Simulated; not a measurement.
# CH5NOSi: nudged elastic band

- system: CH5NOSi
- method: RKS PBE0-D4/def2-SVP

Figures and captions count atoms from 1; the log counts them from 0 in places.

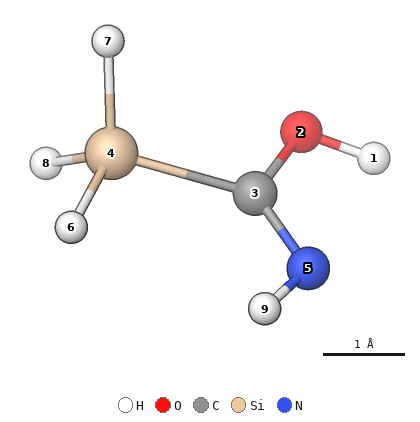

**Figure 1.** The input geometry (ball-and-stick view, seen at a tilt; atoms are numbered from 1 in the order of the input).

**Input**
```yaml
crystal:
  periodic: [false, false, false]
  atoms:
    - {symbol: H, position_ang: [-0.785783, -2.213883, -0.740855]}
    - {symbol: O, position_ang: [-0.129127, -1.745345, -0.201322]}
    - {symbol: C, position_ang: [-0.390853, -0.430618, -0.329989]}
    - {symbol: Si, position_ang: [0.806243, 0.658804, 0.667300]}
    - {symbol: N, position_ang: [-1.353730, -0.056301, -1.059989]}
    - {symbol: H, position_ang: [0.399432, 2.066316, 0.430595]}
    - {symbol: H, position_ang: [0.704453, 0.328396, 2.109796]}
    - {symbol: H, position_ang: [2.196385, 0.438360, 0.199039]}
    - {symbol: H, position_ang: [-1.447020, 0.954271, -1.074475]}
basis:
  gaussian: {orbitals: def2-SVP}
hamiltonian: {xc: pbe0, dispersion: d4}
neb:
  images: 5
  climbing: true
  max_iterations: 40
  initial_path: idpp
  final_atoms:
    - {symbol: H, position_ang: [-1.689582, -1.170387, -1.383983]}
    - {symbol: O, position_ang: [0.222358, -1.896060, 0.066608]}
    - {symbol: C, position_ang: [-0.124115, -0.748785, -0.139136]}
    - {symbol: Si, position_ang: [0.858673, 0.670595, 0.707682]}
    - {symbol: N, position_ang: [-1.170300, -0.429984, -0.937236]}
    - {symbol: H, position_ang: [0.310405, 2.010837, 0.353903]}
    - {symbol: H, position_ang: [0.767976, 0.467006, 2.172443]}
    - {symbol: H, position_ang: [2.266209, 0.573662, 0.255331]}
    - {symbol: H, position_ang: [-1.441624, 0.523116, -1.095514]}
```

Machine: 4 threads of Intel Xeon @ 2.50GHz, 54 GiB of memory available, shared host.

Command:
```bash
dft run in.yaml --threads 4 --pin off --events-out ev --progress --plain --max-ram 9574MiB
```

**What the program printed**
```
Functional definition: PBE0
  name "PBE0"
  cite "Adamo & Barone, J. Chem. Phys. 110, 6158 (1999) doi:10.1063/1.478522"
  cite "Perdew, Burke & Ernzerhof, Phys. Rev. Lett. 77, 3865 (1996) doi:10.1103/PhysRevLett.77.3865"
  parent pbe
  parameter a = 0.25
  parameter kappa = 0.804
  parameter beta = 0.06672455060314922
  exchange = (1 - a)*pbe_x(kappa = kappa, mu = beta*pi^2/3) + a*exact_x
  correlation = pbe_c(beta = beta)
919 factors; integrals over basis functions are off by at most 3.1e-4 eV
mean field evaluation 1: about -12513.2919 eV, gradient 4.9e1 eV
mean field evaluation 2: about -12508.2501 eV, gradient 6.7e1 eV
mean field evaluation 4: about -12517.9741 eV, gradient 3.9e0 eV
mean field evaluation 8: about -12518.0289 eV, gradient 9.0e-2 eV
mean field evaluation 16: about -12518.0289 eV, gradient 1.5e-5 eV
mean field -12518.02887903 eV, -460.0290762795 hartree, gradient 1.5e-5 eV, S^2 0.000000; 0 other end points of the search recorded, 0 dependent functions left out
the calculation of the forces begins
reference -12518.02890332 eV, -460.0290771724 hartree; 20, 20 occupied and 65, 65 virtual orbitals, 919 factors
919 factors; integrals over basis functions are off by at most 9.6e-4 eV
mean field evaluation 32: about -12518.5913 eV, gradient 1.1e-5 eV
mean field -12518.59126879 eV, -460.0497437222 hartree, gradient 1.1e-5 eV, S^2 0.000000; 0 other end points of the search recorded, 0 dependent functions left out
[... from here on the field's lines of each further geometry are left out, up to the last ...]
WARN: NEB end point (image 0): max|allowed force component| = 3.125e-1 eV/Å (the criterion of neb.relax_end_points is 1.000e-2). That is over neb.f_tol: it is no minimum, so the barrier can be far off. Relax it first
WARN: NEB end point (image 6): max|allowed force component| = 2.772e-1 eV/Å (the criterion of neb.relax_end_points is 1.000e-2). That is over neb.f_tol: it is no minimum, so the barrier can be far off. Relax it first
NEB iter   1: max|band force component| = 4.632e0 eV/Å  barrier→ = 2.3351 eV  barrier← = 2.8962 eV  Δτ_max = 0.2000 Å  (184 SCF iters)
NEB iter   2: max|band force component| = 2.501e0 eV/Å  barrier→ = 1.4757 eV  barrier← = 2.0367 eV  Δτ_max = 0.2000 Å  (151 SCF iters)
NEB iter   3: max|band force component| = 1.019e1 eV/Å  barrier→ = 1.3798 eV  barrier← = 1.9409 eV  Δτ_max = 0.0981 Å  (156 SCF iters)
NEB iter   4: max|band force component| = 4.537e0 eV/Å  barrier→ = 1.1895 eV  barrier← = 1.7506 eV  Δτ_max = 0.0821 Å  (144 SCF iters)
NEB iter   5: max|band force component| = 9.706e-1 eV/Å  barrier→ = 1.1788 eV  barrier← = 1.7399 eV  Δτ_max = 0.0233 Å  (149 SCF iters)
NEB iter   6: max|band force component| = 1.185e0 eV/Å  barrier→ = 1.1481 eV  barrier← = 1.7092 eV  CI = image 3  Δτ_max = 0.1125 Å  (149 SCF iters)
NEB iter   7: max|band force component| = 5.897e-1 eV/Å  barrier→ = 1.3002 eV  barrier← = 1.8613 eV  CI = image 3  Δτ_max = 0.0327 Å  (149 SCF iters)
NEB iter   8: max|band force component| = 4.309e-1 eV/Å  barrier→ = 1.2979 eV  barrier← = 1.8590 eV  CI = image 3  Δτ_max = 0.0213 Å  (151 SCF iters)
NEB iter   9: max|band force component| = 1.111e-1 eV/Å  barrier→ = 1.2877 eV  barrier← = 1.8488 eV  CI = image 3  Δτ_max = 0.0110 Å  (151 SCF iters)
NEB iter  10: max|band force component| = 6.226e-2 eV/Å  barrier→ = 1.2875 eV  barrier← = 1.8486 eV  CI = image 3  Δτ_max = 0.0021 Å  (122 SCF iters)
the calculation of the forces begins
reference -12518.55685814 eV, -460.0484791542 hartree; 20, 20 occupied and 65, 65 virtual orbitals, 919 factors
these checks for a lower state are left out or cut short: stability, starts, cluster_reference, orbital_swaps, neighbouring_geometries, increment
919 factors; integrals over basis functions are off by at most 9.8e-4 eV
mean field -12518.59160102 eV, -460.0497559314 hartree, gradient 2.1e-6 eV, S^2 0.000000; 0 other end points of the search recorded, 0 dependent functions left out
the calculation of the forces begins
reference -12518.59162492 eV, -460.0497568097 hartree; 20, 20 occupied and 65, 65 virtual orbitals, 919 factors
NEB iter  11: max|band force component| = 2.739e-2 eV/Å  barrier→ = 1.2875 eV  barrier← = 1.8486 eV  CI = image 3  CI's point: of a kind that is not told: the force calls were inconclusive, a negative curvature could not be distinguished from the path's own, the only one lies far off the path, or fixed occupations may fill a level only in part  Δτ_max = 0.0000 Å  (939 SCF iters)
```

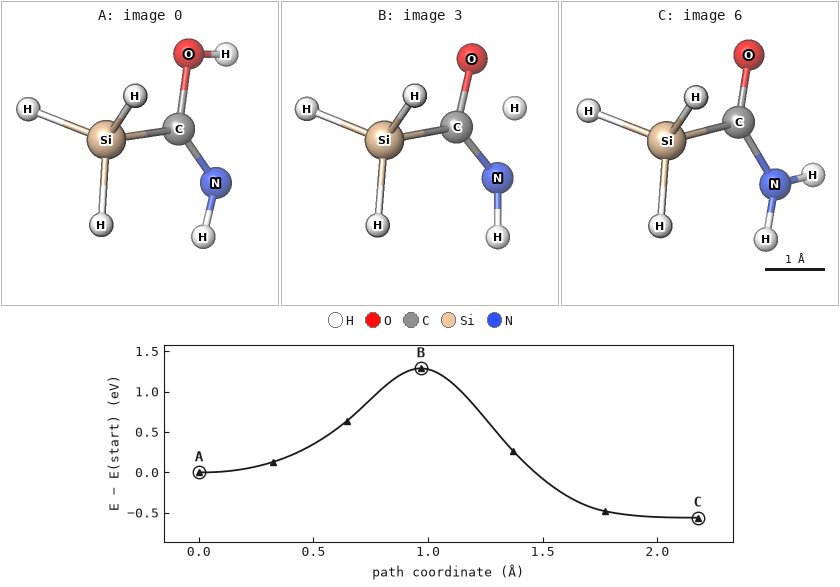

**Figure 2.** Images of the last band (counted from 0; ball-and-stick, seen at a tilt) above the energy along the path; the line is a cubic interpolation that uses the forces. The highest image is number 3, 1.287 eV above the start and 1.849 eV above the end (the climbing image); the end lies 0.561 eV below the start. The path is 2.18 Å long. The band converged in 11 iterations. The end points carry forces over 0.1 eV/Å, so they aren't fully relaxed minima and the barriers are approximate.

```
Total energy: -12516.87468861 eV, -459.9866605640 hartree
Atom 0 at    -1.080044    -1.649600    -0.937882 Å, force     0.002092    -0.002760     0.000960 eV/Å
Atom 1 at    -0.043197    -1.791200    -0.138246 Å, force    -0.004574     0.013473    -0.002872 eV/Å
Atom 2 at    -0.241623    -0.526669    -0.219557 Å, force    -0.009548    -0.026614    -0.008369 eV/Å
Atom 3 at     0.865219     0.709865     0.715862 Å, force     0.005227     0.007314     0.004785 eV/Å
Atom 4 at    -1.265146    -0.339328    -1.006238 Å, force     0.008010     0.011640     0.006949 eV/Å
Atom 5 at     0.406607     2.101908     0.437305 Å, force    -0.000667     0.000176    -0.000339 eV/Å
Atom 6 at     0.758122     0.413378     2.170894 Å, force     0.000429     0.000861     0.000521 eV/Å
Atom 7 at     2.264767     0.524138     0.243432 Å, force     0.000493     0.000260    -0.000097 eV/Å
Atom 8 at    -1.664704     0.557507    -1.265471 Å, force    -0.001461    -0.004350    -0.001537 eV/Å
Dipole moment:    -0.070511     0.544401    -0.023265 e Å
```

**The last band as extended XYZ (Å, eV, eV/Å)**
```
9
Properties=species:S:1:pos:R:3:forces:R:3 image=0 energy=-12518.16214
H    -0.7858   -2.2139   -0.7409   -0.0820   0.0051  -0.0637
O    -0.1291   -1.7453   -0.2013    0.1359   0.1486   0.1141
C    -0.3909   -0.4306   -0.3300    0.0440  -0.3125   0.0171
Si    0.8062    0.6588    0.6673    0.0111  -0.0606   0.0048
N    -1.3537   -0.0563   -1.0600   -0.1900  -0.1211  -0.1551
H     0.3994    2.0663    0.4306   -0.0270   0.1561  -0.0120
H     0.7045    0.3284    2.1098   -0.0040  -0.0221   0.1460
H     2.1964    0.4384    0.1990    0.1414  -0.0115  -0.0404
H    -1.4470    0.9543   -1.0745   -0.0293   0.2179  -0.0108
9
Properties=species:S:1:pos:R:3:forces:R:3 image=1 energy=-12518.03383
H    -0.8673   -2.0465   -0.7950    0.2733  -0.6408   0.1755
O    -0.1332   -1.7650   -0.2065    0.0220   0.0907   0.0225
C    -0.3588   -0.4459   -0.3061   -0.1607   0.0710  -0.1215
Si    0.8406    0.6708    0.6947   -0.0749  -0.0241  -0.0597
N    -1.3419   -0.1529   -1.0558   -0.1248   0.2137  -0.0838
H     0.4320    2.0854    0.4562   -0.0156  -0.0023  -0.0121
H     0.7501    0.3593    2.1519   -0.0418  -0.0371  -0.0542
H     2.2471    0.4690    0.2364   -0.0612  -0.0389  -0.0304
H    -1.5689    0.8258   -1.1758    0.1836   0.3678   0.1637
9
Properties=species:S:1:pos:R:3:forces:R:3 image=2 energy=-12517.52653
H    -0.9455   -1.8381   -0.8440    1.0925  -1.5059   0.7637
O    -0.1234   -1.7951   -0.2009   -0.5141  -0.0465  -0.4033
C    -0.2981   -0.4787   -0.2607   -0.4106   0.3497  -0.2997
Si    0.8602    0.6934    0.7111   -0.0699  -0.0539  -0.0574
N    -1.2977   -0.2480   -1.0267   -0.2258   0.5879  -0.1411
H     0.4185    2.0935    0.4461   -0.0102  -0.0272  -0.0094
H     0.7599    0.3947    2.1686   -0.0105  -0.0251  -0.0302
H     2.2639    0.5051    0.2447   -0.0309  -0.0272  -0.0051
H    -1.6379    0.6731   -1.2380    0.1796   0.7483   0.1826
9
Properties=species:S:1:pos:R:3:forces:R:3 image=3 energy=-12516.87466
H    -1.0800   -1.6496   -0.9379    0.0021  -0.0028   0.0010
O    -0.0432   -1.7912   -0.1382   -0.0046   0.0135  -0.0029
C    -0.2416   -0.5267   -0.2196   -0.0095  -0.0266  -0.0084
Si    0.8652    0.7099    0.7159    0.0052   0.0073   0.0048
N    -1.2651   -0.3393   -1.0062    0.0080   0.0116   0.0069
H     0.4066    2.1019    0.4373   -0.0007   0.0002  -0.0003
H     0.7581    0.4134    2.1709    0.0004   0.0009   0.0005
H     2.2648    0.5241    0.2434    0.0005   0.0003  -0.0001
H    -1.6647    0.5575   -1.2655   -0.0015  -0.0043  -0.0015
9
Properties=species:S:1:pos:R:3:forces:R:3 image=4 energy=-12517.89539
H    -1.2968   -1.4794   -1.0969   -1.7280   1.3687  -1.2675
O     0.1007   -1.7762   -0.0253    1.0547   0.1186   0.8288
C    -0.1847   -0.5847   -0.1785    0.4189  -0.4362   0.3007
Si    0.8669    0.7233    0.7180    0.0373   0.0581   0.0328
N    -1.2334   -0.4179   -0.9860    0.2399  -0.5340   0.1561
H     0.3993    2.1123    0.4322    0.0113   0.0583   0.0124
H     0.7577    0.4287    2.1724    0.0140   0.0414   0.0210
H     2.2653    0.5395    0.2438    0.0211   0.0414   0.0110
H    -1.6751    0.4543   -1.2796   -0.0692  -0.7163  -0.0954
9
Properties=species:S:1:pos:R:3:forces:R:3 image=5 energy=-12518.64356
H    -1.5453   -1.3733   -1.2843   -0.4606   0.2012  -0.3475
O     0.2446   -1.7884    0.0858    0.2588  -0.0216   0.2004
C    -0.1431   -0.6557   -0.1503    0.0744  -0.1288   0.0506
Si    0.8588    0.7338    0.7123   -0.0121   0.0146  -0.0085
N    -1.2031   -0.4726   -0.9652    0.0502  -0.0949   0.0334
H     0.3868    2.1242    0.4231   -0.0147   0.0204  -0.0102
H     0.7591    0.4580    2.1726    0.0048   0.0446   0.0016
H     2.2642    0.5685    0.2475   -0.0002   0.0440   0.0072
H    -1.6222    0.4056   -1.2414    0.0994  -0.0795   0.0731
9
Properties=species:S:1:pos:R:3:forces:R:3 image=6 energy=-12518.72323
H    -1.6466   -1.2598   -1.3571   -0.1295  -0.2279  -0.1142
O     0.2857   -1.8853    0.1131    0.0838  -0.0425   0.0630
C    -0.0987   -0.7557   -0.1210   -0.0223  -0.1806  -0.0280
Si    0.8343    0.7161    0.6922   -0.0376  -0.0368  -0.0312
N    -1.1533   -0.4917   -0.9279    0.1260   0.0754   0.1025
H     0.2421    2.0281    0.3051   -0.0424   0.1459  -0.0248
H     0.7474    0.5453    2.1613    0.0002  -0.0106   0.1477
H     2.2452    0.6554    0.2441    0.1435  -0.0001  -0.0362
H    -1.4561    0.4476   -1.1097   -0.1217   0.2772  -0.0789
```

**Key numbers**

```json
{"quantity": "outcome", "value": "converged"}
{"quantity": "barrier, forward", "value": "1.288 eV"}
{"quantity": "barrier, backward", "value": "1.849 eV"}
{"quantity": "dipole moment (one image of the band)", "value": "2.64 D"}
{"quantity": "wall time", "value": "100 s (CPU time 5.9 min)"}
{"quantity": "peak memory", "value": "0.42 GiB"}
```
